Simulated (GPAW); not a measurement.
# The K absorption edge of Ga

Ga in the tetragonal space group I4/mmm; a = 2.808 Å and c = 4.458 Å. The nearest neighbours of the Ga atom in question are 12 Ga at 2.81 to 2.99 Å. The Ga K edge was computed with LDA in GPAW, from dipole transitions into the empty bands. One of the 16 atoms of the repeated cell carries a core hole, and the excited electron sits in the lowest empty state. The lines are broadened by a Gaussian of 1.82 eV full width that widens to 3.5 eV at 25 eV.

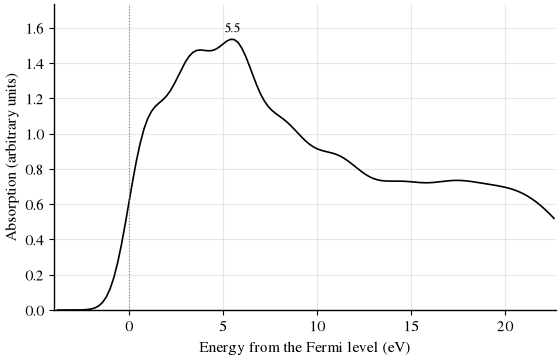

**At what energy does the absorption peak in the range shown?** 5.5 eV above the Fermi level.

**At what energy does the curve first reach half of its greatest height?** At about 0.3 eV.

**Which states does this edge probe?** The dipole rule lets the 1s electron go into empty p states of the Ga atom alone.

With holes 7.2 Å apart the shape may not be converged with the size of the cell. At the upper end the intensity may be too low, as the partial waves used there are incomplete. Ga normally takes another structure (Cmce).

The underlying crystal structure is not the ambient form of Ga, or its cell was measured under non-ambient conditions.

What the underlying runs cost (GPAW, LDA, Ga, cutoff 430 eV), all on 4 MPI ranks of Arm Neoverse V2, shared host:

| run | atoms | k-mesh | spectrum's k-mesh | empty bands | core hole | wall time |
| --- | --- | --- | --- | --- | --- | --- |
| SCF | 1 | 12×12×12 | – | – | – | 3.3 s |
| core-level spectrum | 16 | 5×5×5 | 5×5×5 | 170 | XCH | 3 min |
